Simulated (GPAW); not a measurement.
# Near-edge structure at the Se K edge of Cu2Se (Fm-3m), part 2 of 3

Aim: the near-edge shape at the Se K edge of Cu2Se (Fm-3m), and what the core hole does to it.

GPAW 26.7.0; X-ray absorption from dipole matrix elements to empty bands, plane-wave PAW LDA.

So far. Step 2 (Ground state of the crystal): The mesh shows no gap, so the system is treated as a metal and the core electron is put at the Fermi level (neutral cell). Step 3 (Spectrum without a core hole, Se atom 1): Main maxima below 30 eV (height): 5.0 eV (1.82), 13.8 eV (0.99) and 24.8 eV (0.85). A K edge sees empty p states on the absorber.

## 5. Spectrum with XCH, Se atom 1

The holes are 7.1 Å apart. In GPAW the data set carries the hole's charge, so charge=0 means a charged cell and charge=-1 a neutral one. The excited electron is kept in the cell, where it fills the lowest empty states and screens the hole. After the field has converged, empty bands are computed with the density fixed and the dipole matrix elements are summed.

xas.py

```python
import numpy as np
from ase import Atoms
from ase.parallel import parprint, paropen
from gpaw import GPAW, PW, FermiDirac, Mixer, MixerDif, setup_paths
from gpaw.test import gen
setup_paths.insert(0, '.')
gen('Se', name='fch1s', xcname='LDA', corehole=(1, 0, 1), write_xml=True)
from gpaw.mpi import world
world.barrier()

atoms = Atoms('Se6Cu12',
    cell=[[2.901009, 5.802018, 2.901009],
     [5.802018, -2.901009, -2.901009],
     [-2.901009, 5.802018, -2.901009]],
    scaled_positions=[[0, 0, 0],
     [0.5, 0.33333333, 0.16666667],
     [0, 0.66666667, 0.33333333],
     [0, 0.33333333, 0.66666667],
     [0.5, 0.66666667, 0.83333333],
     [0.5, 0, 0.5],
     [0.375, 0, 0.875],
     [0.875, 0.33333333, 0.04166667],
     [0.375, 0.66666667, 0.20833333],
     [0.375, 0.33333333, 0.54166667],
     [0.875, 0.66666667, 0.70833333],
     [0.875, 0, 0.375],
     [0.125, 0, 0.625],
     [0.625, 0.33333333, 0.79166667],
     [0.125, 0.66666667, 0.95833333],
     [0.125, 0.33333333, 0.29166667],
     [0.625, 0.66666667, 0.45833333],
     [0.625, 0, 0.125]],
    pbc=True)
atoms.calc = calc = GPAW(legacy_gpaw=True, mode=PW(430), xc='LDA', setups={0: 'fch1s'},
    kpts={'size': (4, 4, 4), 'gamma': True}, occupations=FermiDirac(0.1),
    charge=-1, mixer=Mixer(0.1, 5, 50), maxiter=150,
    convergence={'density': 0.0001}, txt='scf.txt')
energy = atoms.get_potential_energy() + calc.get_reference_energy()
ef = calc.get_fermi_level()
out = dict(energy=energy, fermi=ef, forces=atoms.get_forces().tolist())
parprint(f'all-electron energy {energy:.4f} eV, Fermi level {ef:.4f} eV')
ev = np.array([[calc.get_eigenvalues(k, s) for k in range(len(calc.get_ibz_k_points()))] for s in range(calc.get_number_of_spins())])
out['homo'], out['lumo'], out['counts'] = ev[ev < ef].max(), ev[ev > ef].min(), sorted(set((ev < ef).sum((0, 2)).tolist()))
out['filled'] = (ev[:, 0] < ef).sum(1).tolist()

from ase.units import Ha
from gpaw.xas import dipole_matrix_elements
nb = int(calc.get_number_of_electrons() / 2) + 177
top, nb = nb, nb + 8 + nb // 12
nscf = calc.fixed_density(kpts={'size': (4, 5, 5), 'gamma': True}, nbands=nb,
    convergence={'bands': top, 'eigenstates': 1e-5}, maxiter=60, txt='nscf.txt')
cell = atoms.cell.array
ops = [cell.T @ U.T @ np.linalg.inv(cell.T) for U in nscf.wfs.kd.symmetry.op_scc]
E = np.arange(-6, 34, 0.1)
fwhm = np.interp(E, [4, 25], [2.33, 3.5])
Y, X, zero, highest = 0, 0, 1e9, 1e9
for spin in range(nscf.get_number_of_spins()):
    wfs = nscf.wfs
    A = dipole_matrix_elements(wfs.setups[0])
    eps = np.zeros((wfs.kd.nibzkpts, nb))
    d = np.zeros((3, A.shape[1], wfs.kd.nibzkpts, nb), complex)
    for kpt in wfs.kpt_u:
        if kpt.s == spin and 0 in kpt.P_ani:
            eps[kpt.k] = kpt.eps_n * Ha
            d[:, :, kpt.k] = (kpt.weight * wfs.nspins / 2) ** 0.5 * np.inner(A, kpt.P_ani[0])
    world.sum(eps)
    world.sum(d)
    T = np.einsum('amkn,bmkn->abkn', d, d.conj()).real
    T = sum(np.einsum('ai,ijkn,bj->abkn', R, T, R) for R in ops) / len(ops)
    empty = eps > ef
    zero, highest = min(zero, eps[empty].min()), min(highest, eps[:, top - 1].min())
    lines = [(eps, T, empty)] if spin == 0 else lines + [(eps, T, empty)]
for eps, T, empty in lines:
    f = np.einsum('aakn->akn', T).reshape(3, -1)
    x = eps.ravel() - zero
    w = np.interp(x, E, fwhm) / 2.35482
    g = np.exp(-0.5 * ((E[:, None] - x) / w) ** 2) / (w * (2 * np.pi) ** 0.5)
    Y = Y + (f * empty.ravel()) @ g.T
    X = X + (f * ~empty.ravel()) @ g.T
out.update(E=E.round(2).tolist(), xas=Y.tolist(), xes=X.tolist(), zero=zero, valid=highest - zero, nk=len(eps), nb=nb)
for i in range(0, len(E), 10):
    parprint(f'{E[i]:7.2f}', *(f'{v:10.3e}' for v in Y[:, i]))
import json
with paropen('out.json', 'w') as f:
    json.dump(out, f)
```

Command:

```console
> OMP_NUM_THREADS=1 mpirun -n 4 gpaw python xas.py
```

Numbers of over 12 decimals in the logs are rounded to 6 here.

The program printed:

```text
Input parameters:
  charge: -1
  convergence: {density: 0.0001}
  kpts: {gamma: True,
         size: (4, 4, 4)}
  maxiter: 150
  mixer: {backend: pulay,
          beta: 0.1,
          method: separate,
          nmaxold: 5,
          weight: 50}
  mode: {ecut: 430.0,
         name: pw}
  occupations: {fixmagmom: False,
                name: fermi-dirac,
                width: 0.1}
  setups: {0: fch1s}

Initialize ...

[... PAW data sets ...]

Reference energy: -922835.023861  # eV

Spin-paired calculation

[... convergence settings ...]
Symmetries present (total): 4
  [... symmetry matrices ...]

64 k-points: 4 x 4 x 4 Monkhorst-Pack grid + [1/8,1/8,1/8]
24 k-points in the irreducible part of the Brillouin zone
       k-points in crystal coordinates                weights
   0:     0.00000000    0.00000000    0.00000000          1/64
   1:     0.00000000    0.25000000   -0.25000000          4/64
   2:     0.00000000    0.25000000    0.00000000          2/64
   3:     0.00000000    0.25000000    0.50000000          2/64
   4:     0.00000000    0.50000000    0.00000000          1/64
   5:     0.00000000    0.50000000    0.25000000          4/64
   6:     0.00000000    0.50000000    0.50000000          2/64
   7:     0.25000000   -0.25000000    0.50000000          2/64
   8:     0.25000000    0.00000000    0.00000000          2/64
   9:     0.25000000    0.00000000    0.25000000          4/64
          ...
  23:     0.50000000    0.50000000    0.50000000          2/64

Wave functions: Plane wave expansion
  Cutoff energy: 430.000 eV
  Number of coefficients (min, max): 5881, 5964
  Pulay-stress correction: 0.000000 eV/Ang^3 (de/decut=0.000000)
  Using FFTW library
  Wavefunction extrapolation:
    Improved wavefunction reuse through dual PAW basis

Occupation numbers: Fermi-Dirac:
  width: 0.1000  # eV

Eigensolver
   Davidson(niter=2)

Densities:
  Coarse grid: 35*35*35 grid
  Fine grid: 70*70*70 grid
  Total Charge: 0.000000

Density mixing:
  Method: separate
  Backend: pulay
  Linear mixing parameter: 0.1
  old densities: 5
  Width of damping distribution: 1.1
  Damping of long wavelength oscillations: 50

[... Hamiltonian set-up ...]
Number of atoms: 18
Number of atomic orbitals: 132
Number of bands in calculation: 106
Number of valence electrons: 169
Bands to converge: occupied

... initialized

Initializing position-dependent things.

Density initialized from atomic densities
Creating initial wave functions:
  106 bands from LCAO basis set

                   Cu
                 Cu     Cu
              Se
            Cu     Cu     Cu
                    Se
          Cu     Cu     Cu
           Se        Se
               Cu     Cu
            Se
                 Cu
                  Se

Atomic positions and initial magnetic moments

Positions:
   0 Se     0.000000    0.000000    0.000000    ( 0.0000,  0.0000,  0.0000)
   1 Se     2.901009    2.901009    0.000000    ( 0.0000,  0.0000,  0.0000)
   2 Se     2.901009   -0.000000   -2.901009    ( 0.0000,  0.0000,  0.0000)
   3 Se    -0.000000    2.901009   -2.901009    ( 0.0000,  0.0000,  0.0000)
   4 Se     2.901009    5.802018   -2.901009    ( 0.0000,  0.0000,  0.0000)
   5 Se     0.000000    5.802018    0.000000    ( 0.0000,  0.0000,  0.0000)
   6 Cu    -1.450505    7.252523   -1.450505    ( 0.0000,  0.0000,  0.0000)
[...]
15 Cu     1.450504    1.450505   -1.450505    ( 0.0000,  0.0000,  0.0000)
  16 Cu     4.351514    4.351513   -1.450505    ( 0.0000,  0.0000,  0.0000)
  17 Cu     1.450505    4.351514    1.450505    ( 0.0000,  0.0000,  0.0000)

Unit cell:
           periodic     x           y           z      points  spacing
  1. axis:    yes    2.901009    5.802018    2.901009    35     0.1914
  2. axis:    yes    5.802018   -2.901009   -2.901009    35     0.1758
  3. axis:    yes   -2.901009    5.802018   -2.901009    35     0.1681

  Lengths:   7.105992   7.105992   7.105992
  Angles:  120.000000  70.528779  99.594068

Effective grid spacing dv^(1/3) = 0.1898

iter:   1   -98.673838
iter:   2   -91.015663   -0.86  -1.25
iter:   3   -88.411367   -1.02  -1.45
iter:   4   -88.282461   -2.10  -1.68
iter:   5   -88.145955   -2.57  -1.76
iter:   6   -88.304935   -1.72  -2.08
iter:   7   -88.061377   -2.32  -2.19
iter:   8   -88.068385   -2.94  -3.05
iter:   9   -88.063967c  -3.21  -2.93
iter:  10   -88.061107c  -4.21  -3.15
iter:  11   -88.061087c  -5.00  -3.65
iter:  12   -88.061109c  -4.90  -3.71
iter:  13   -88.061027c  -5.15  -3.87
iter:  14   -88.061052c  -6.04  -4.07c
iter:  15   -88.061033c  -5.86  -4.19c
iter:  16   -88.061013c  -6.66  -4.52c
iter:  17   -88.061014c  -7.63c -4.79c

Converged after 17 iterations.

Dipole moment: (0.000000, 0.000000, 0.000000) |e|*Ang

Energy contributions relative to reference atoms: (reference = -922835.023861)

Kinetic:         -6.406654
Potential:       -8.314927
External:        +0.000000
XC:             -74.008676
Entropy (-ST):   -0.067488
Local:           +0.702988
SIC:             +0.000000
--------------------------
Free energy:    -88.094758
Extrapolated:   -88.061014

Showing only first 2 kpts
 Kpt  Band  Eigenvalues  Occupancy
  0    82      7.02596    1.98416
  0    83      7.07680    1.97380
  0    84      7.08618    1.97126
  0    85      7.08964    1.97026

  1    82      6.61754    1.99973
  1    83      6.81783    1.99801
  1    84      7.31080    1.75777
[...]
Fermi level: 7.50899

No gap
No difference between direct/indirect transitions

Forces in eV/Ang:
  0 Se    0.00000    0.00000    0.00000
  1 Se   -0.06464    0.00000    0.06464
  2 Se   -0.01665    0.00000    0.01665
  3 Se    0.01665    0.00000   -0.01665
  4 Se    0.06464    0.00000   -0.06464
  5 Se    0.00000    0.00000   -0.00000
  6 Cu    0.28206    0.29278    0.28206
[...]
15 Cu    0.27592    0.28008   -0.23388
 16 Cu   -0.01847   -0.02284   -0.02649
 17 Cu   -0.28206   -0.29278   -0.28206
Scalar-relativistic atomic LDA calculation for Se (Selenium, Z=34)
Core hole in 1s state (1s occupation: 1.0)
600 radial gridpoints.
|------------------------------------------------|
|------------------------------------------------|
[... the atom generator's iteration count ...]

Energy contributions:
-------------------------
Kinetic:    +1992.176532
XC:           -74.936171
Potential:  -3877.301897
-------------------------
Total:      -1960.061536

state      eigenvalue         ekin         rmax
-----------------------------------------------
1s^1.0 :  -473.814066   594.491378        0.029
2s^2.0 :   -62.777713   119.273514        0.162
2p^6.0 :   -56.419235   117.661311        0.128
3s^2.0 :    -8.945456    28.579454        0.490
3p^6.0 :    -6.765340    26.386029        0.482
3d^10.0:    -2.900021    21.587394        0.429
4s^2.0 :    -1.105925     4.504829        1.414
4p^4.0 :    -0.649487     3.202895        1.619
-----------------------------------------------
(units: Bohr and Hartree)

Generating PAW setup
Kinetic energy of the core from tauc = 1992.701229521997
Cutoffs:
rc(s)=1.600
rc(p)=1.900
rc(d)=1.600
rc(vbar)=1.440
rc(comp)=1.600
rc(nct)=1.900

Kinetic energy of the core states: 1970.355293
Charge: 1.0
Core electrons: 27.0
Valence electrons: 6.0
Pseudo-core charge: 0.688517
Shape function alpha=3.906
Pseudo-electron charge 7.123653
state    eigenvalue         norm
--------------------------------
4s(2) :    -1.105925     1.147115
*s    :    -0.105925
4p(4) :    -0.649487     1.035227
*p    :     0.350513
*d    :     0.000000
--------------------------------

Diagonalizing with gridspacing h=0.050

state   all-electron     PAW
-------------------------------
4s:      -1.105925    -1.106630
4p:      -0.649487    -0.650084
*d:                   -0.134651
*f:                   -0.017877
-------------------------------
all-electron energy -922923.0849 eV, Fermi level 7.5090 eV
[...]
31.00  9.098e-08  9.124e-08  9.098e-08
  32.00  9.077e-08  9.133e-08  9.077e-08
  33.00  8.877e-08  8.909e-08  8.877e-08
```

Elapsed: 9.8 min, on 4 MPI ranks of Arm Neoverse V2, shared host; peak memory 0.84 GiB; 39 min of CPU time.

The Se K spectrum, Se atom 1, excited-electron core hole (neutral cell) (energy from the lowest empty level; intensity scaled to a mean of 1 over the first 20 eV):

```csv
E (eV),intensity
-2.0,0.01
-0.5,0.23
1.0,0.76
2.5,1.52
4.0,2.02
5.5,1.52
7.0,1.15
8.5,0.74
10.0,0.57
11.5,0.77
13.0,0.96
14.5,0.92
16.0,0.77
17.5,0.69
19.0,0.72
20.5,0.76
22.0,0.80
23.5,0.86
25.0,0.80
26.5,0.69
28.0,0.70
29.5,0.84
31.0,0.91
```

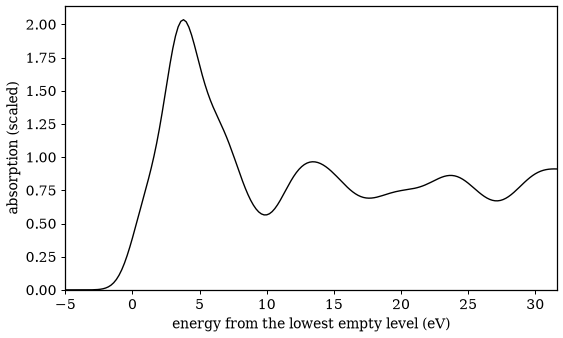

The Se K edge, Se atom 1, excited-electron core hole (neutral cell): main maxima at 3.8, 13.4 and 23.6 eV.

Main maxima below 30 eV (height): 3.8 eV (2.03), 13.4 eV (0.96) and 23.6 eV (0.86). 

## 6. Spectrum with HCH, Se atom 1

The holes are 7.1 Å apart. The data set carries half a charge, which charge=0 leaves uncompensated but for the background. Half a hole is Slater's transition state, a compromise that weakens the attraction. After the field has converged, empty bands are computed with the density fixed and the dipole matrix elements are summed.

Changed against the first core-hole run: core hole from full to half.

Edit xas.py of step 5 so:

```diff
@@ -6,3 +6,3 @@
 setup_paths.insert(0, '.')
-gen('Se', name='fch1s', xcname='LDA', corehole=(1, 0, 1), write_xml=True)
+gen('Se', name='hch1s', xcname='LDA', corehole=(1, 0, 0.5), write_xml=True)
 from gpaw.mpi import world
@@ -33,5 +33,5 @@
     pbc=True)
-atoms.calc = calc = GPAW(legacy_gpaw=True, mode=PW(430), xc='LDA', setups={0: 'fch1s'},
+atoms.calc = calc = GPAW(legacy_gpaw=True, mode=PW(430), xc='LDA', setups={0: 'hch1s'},
     kpts={'size': (4, 4, 4), 'gamma': True}, occupations=FermiDirac(0.1),
-    charge=-1, mixer=Mixer(0.1, 5, 50), maxiter=150,
+    charge=0, mixer=Mixer(0.1, 5, 50), maxiter=150,
     convergence={'density': 0.0001}, txt='scf.txt')
```

The program printed:

```text
Input parameters:
  convergence: {density: 0.0001}
  kpts: {gamma: True,
         size: (4, 4, 4)}
  maxiter: 150
  mixer: {backend: pulay,
          beta: 0.1,
          method: separate,
          nmaxold: 5,
          weight: 50}
  mode: {ecut: 430.0,
         name: pw}
  occupations: {fixmagmom: False,
                name: fermi-dirac,
                width: 0.1}
  setups: {0: hch1s}

Initialize ...

[...]
*p    :     0.565713
*d    :     0.000000
--------------------------------

Diagonalizing with gridspacing h=0.050

state   all-electron     PAW
-------------------------------
4s:      -0.862004    -0.862635
4p:      -0.434287    -0.434773
*d:                   -0.025418
*f:                    0.030211
-------------------------------
all-electron energy -929313.7881 eV, Fermi level 7.0322 eV
[...]
32.00  9.398e-08  9.423e-08  9.398e-08
  33.00  9.362e-08  9.393e-08  9.362e-08
[key lines of the parts left out:]
Converged after 16 iterations.
Dipole moment: (0.000000, 0.000000, 0.000000) |e|*Ang
Free energy:    -85.925067
Fermi level: 7.03224
```

Elapsed: 9.7 min, on 4 MPI ranks; peak memory 0.84 GiB; 39 min of CPU time.

```csv
E (eV),first run,this run
-2.0,0.01,0.01
-1.0,0.11,0.07
0.0,0.39,0.27
1.0,0.76,0.56
2.0,1.21,0.83
3.0,1.82,1.27
4.0,2.02,1.82
5.0,1.69,1.93
6.0,1.38,1.67
7.0,1.15,1.43
8.0,0.87,1.18
9.0,0.64,0.87
10.0,0.57,0.65
11.0,0.67,0.61
12.0,0.85,0.74
13.0,0.96,0.91
14.0,0.95,0.97
15.0,0.88,0.94
16.0,0.77,0.85
17.0,0.70,0.75
18.0,0.69,0.70
19.0,0.72,0.70
20.0,0.75,0.72
21.0,0.77,0.74
22.0,0.80,0.76
23.0,0.85,0.80
24.0,0.86,0.84
25.0,0.80,0.83
26.0,0.72,0.76
27.0,0.67,0.68
28.0,0.70,0.65
29.0,0.79,0.70
30.0,0.87,0.79
31.0,0.91,0.86
```

The scaled spectrum changes by 18 % r.m.s. A shift of +0.8 eV leaves 5 %. The highest intensity below 24 eV goes from 3.8 eV (2.03) to 4.6 eV (1.95).

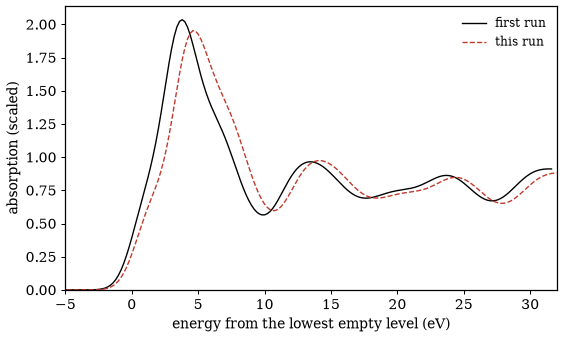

The effect of the change (core hole from full to half).

## 7. Reference energy of the cell

The cell and mesh change for the next run, so it gets a reference energy of its own.

scf.py

```python
import numpy as np
from ase import Atoms
from ase.parallel import parprint, paropen
from gpaw import GPAW, PW, FermiDirac, Mixer, MixerDif, setup_paths
from gpaw.test import gen
setup_paths.insert(0, '.')
gen('Se', name='nch1s', xcname='LDA', corehole=(1, 0, 0), write_xml=True)
from gpaw.mpi import world
world.barrier()

atoms = Atoms('SeCu2',
    cell=[[0, 2.901009, 2.901009],
     [2.901009, 0, 2.901009],
     [2.901009, 2.901009, 0]],
    scaled_positions=[[0, 0, 0],
     [0.25, 0.25, 0.25],
     [0.75, 0.75, 0.75]],
    pbc=True)
atoms.calc = calc = GPAW(legacy_gpaw=True, mode=PW(430), xc='LDA', setups={0: 'nch1s'},
    kpts={'size': (7, 7, 7), 'gamma': True}, occupations=FermiDirac(0.1),
    charge=0, mixer=Mixer(0.1, 5, 50), maxiter=150,
    convergence={'density': 0.0001}, txt='scf.txt')
energy = atoms.get_potential_energy() + calc.get_reference_energy()
ef = calc.get_fermi_level()
out = dict(energy=energy, fermi=ef, forces=atoms.get_forces().tolist())
parprint(f'all-electron energy {energy:.4f} eV, Fermi level {ef:.4f} eV')
ev = np.array([[calc.get_eigenvalues(k, s) for k in range(len(calc.get_ibz_k_points()))] for s in range(calc.get_number_of_spins())])
out['homo'], out['lumo'], out['counts'] = ev[ev < ef].max(), ev[ev > ef].min(), sorted(set((ev < ef).sum((0, 2)).tolist()))
out['filled'] = (ev[:, 0] < ef).sum(1).tolist()
import json
with paropen('out.json', 'w') as f:
    json.dump(out, f)
```

Command:

```console
> OMP_NUM_THREADS=1 mpirun -n 4 gpaw python scf.py
```

The program printed:

```text
Input parameters:
  convergence: {density: 0.0001}
  kpts: {gamma: True,
         size: (7, 7, 7)}
  maxiter: 150
  mixer: {backend: pulay,
          beta: 0.1,
          method: separate,
          nmaxold: 5,
          weight: 50}
  mode: {ecut: 430.0,
         name: pw}
  occupations: {fixmagmom: False,
                name: fermi-dirac,
                width: 0.1}
  setups: {0: nch1s}

Initialize ...

[...]
4s(2) :    -0.642093     1.095786
*s    :     0.357907
4p(4) :    -0.244602     1.027373
*p    :     0.755398
*d    :     0.000000
--------------------------------

Diagonalizing with gridspacing h=0.050

state   all-electron     PAW
-------------------------------
4s:      -0.642093    -0.642657
4p:      -0.244602    -0.244988
*d:                    0.040490
*f:                    0.073581
-------------------------------
all-electron energy -155932.5209 eV, Fermi level 7.0714 eV
[key lines of the parts left out:]
Converged after 13 iterations.
Dipole moment: (-0.000000, -0.000000, -0.000000) |e|*Ang
Free energy:    -13.161673
Fermi level: 7.07138
```

It took 3.9 s on 4 MPI ranks; peak memory 0.17 GiB.

(Continued in part 3 of 3.)

[Banner, clock and machine lines of the logs are left out without a mark of their own.]

[Logs are printed without paths, hosts, clocks, repeated set-up lines and the standing remarks that a program may print on its own settings, such as how far it seeks lower states.]

[Hosts, paths, dates, database ids (printed as entryN), source tags and the programs' standing remarks are cut or masked in the printed files.]

[Lists of maxima count a maximum above −3 eV only where it reaches 4 % of the highest in the window and stands out from its surroundings by 2 % of it (1.5 % where it reaches 55 %); shoulders and weaker maxima are passed over, and of the rest the first, up to two pre-edge ones and the few strongest are named.]
